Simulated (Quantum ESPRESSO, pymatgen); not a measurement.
# Which functional gets the lattice constants of SnTe right?

SnTe, cubic, space group Fm3̄m (No. 225); a = 6.320 Å, as measured (Russian Journal of Inorganic Chemistry 31, 729 (1986)). The cell and the atoms were relaxed at zero pressure with three functionals in Quantum ESPRESSO.

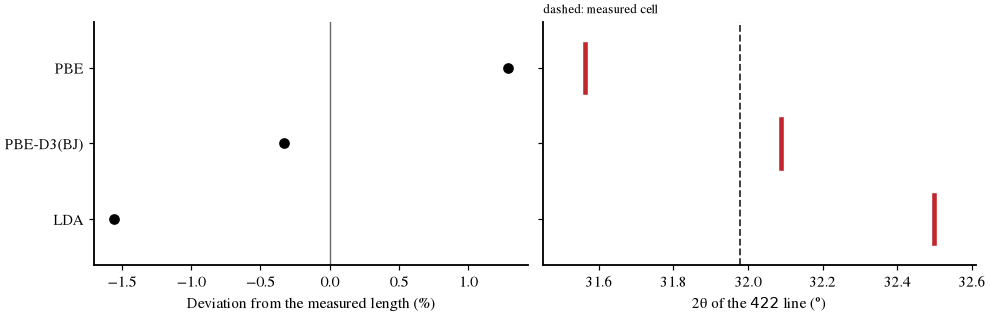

PBE-D3(BJ) comes closest to the measured volume (−1.0 %); LDA gives the smallest cell (−4.6 %) and PBE the largest (+3.9 %). The dispersion correction in PBE-D3(BJ) makes the cell's volume 4.7 % smaller than with PBE alone. In a powder pattern that matters: with Mo Kα radiation (0.7107 Å) the (422) line stands at 31.98° for the measured cell and between 31.56° and 32.50° for the computed ones, a smaller cell giving the larger angle. The computed cells leave out thermal expansion and zero-point motion, which usually make a real cell slightly larger; the temperature of the measurement isn't recorded.

```
functional  a (Å)  volume (%)
  measured  6.320            
       LDA  6.222        −4.6
PBE-D3(BJ)  6.299        −1.0
       PBE  6.401        +3.9
```

Measured cost of the runs behind these results (SnTe), on shared hosts:

| program | run | level | atoms | k-mesh | cutoff | hardware | wall time |
| --- | --- | --- | --- | --- | --- | --- | --- |
| pymatgen | X-ray powder pattern | – | – | – | – | 4 threads of Arm Neoverse V2 | 1.6 s |
| Quantum ESPRESSO's pw.x | cell relaxation | PBE | 2 | 9×9×9 | 544.2 eV | 4 MPI ranks of Intel Xeon Platinum 8259CL at 2.50GHz (Skylake/Cascade Lake) | 39 s |
| Quantum ESPRESSO's pw.x | cell relaxation | PBE-D3(BJ) | 2 | 9×9×9 | 544.2 eV | 4 MPI ranks of Intel Xeon Platinum 8259CL at 2.50GHz (Skylake/Cascade Lake) | 34 s |
| Quantum ESPRESSO's pw.x | cell relaxation | LDA | 2 | 9×9×9 | 544.2 eV | 4 MPI ranks of Intel Xeon Platinum 8259CL at 2.50GHz (Skylake/Cascade Lake) | 37 s |

[This study's Quantum ESPRESSO runs used version 7.5.]
